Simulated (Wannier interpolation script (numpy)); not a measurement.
# Spin Hall conductivity of LuAs

LuAs, cubic, space group Fm3̄m (No. 225), a = 5.676 Å. The sum runs over 64 × 64 × 64 k-points of a Wannier model, built from an LDA run with spin–orbit coupling in the unnamed code on 4 × 4 × 4 points, with Fermi occupations at 300 K. σ^z_xy is the flow along x of spin along z, driven by a field along y. Values are in (ħ/e) S/cm and double in the other common unit, ħ/2e. In this cubic crystal one number holds for every such set of perpendicular axes, up to the sign.

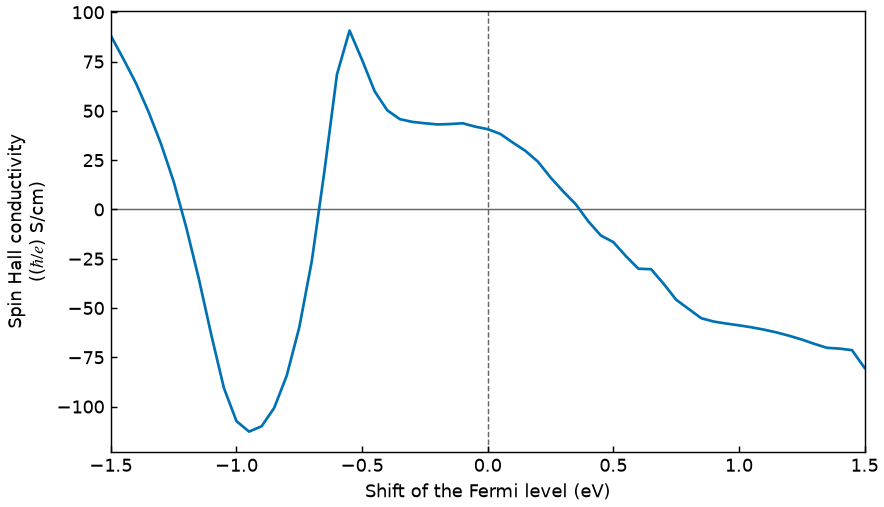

**How large is the spin Hall conductivity at the Fermi level?** 41 (ħ/e) S/cm.

**Does the sign change within the plot, and where?** Yes, at about −1.20, −0.65 and +0.35 eV.

**Would a small change of filling matter?** Somewhat: within ±0.1 eV the value runs from 34 to 44 (ħ/e) S/cm.

Other potentials or Wannier functions can move such values by a tenth or more. Small kinks in the curve can come from the finite mesh. The shift moves the filling alone; the bands stay those of the pure crystal. This is the intrinsic part alone; skew scattering and side jump are left out.

Unless a measurement is named, the values are calculated.

Run time: 96 s on 2 threads of Arm Neoverse N1, shared host (Wannier interpolation script, sums over meshes up to 64×64×64, LDA, spin-orbit, LuAs, 2 atoms, k-mesh 4×4×4, cutoff 420 eV). The earlier runs whose files it reads are not counted.
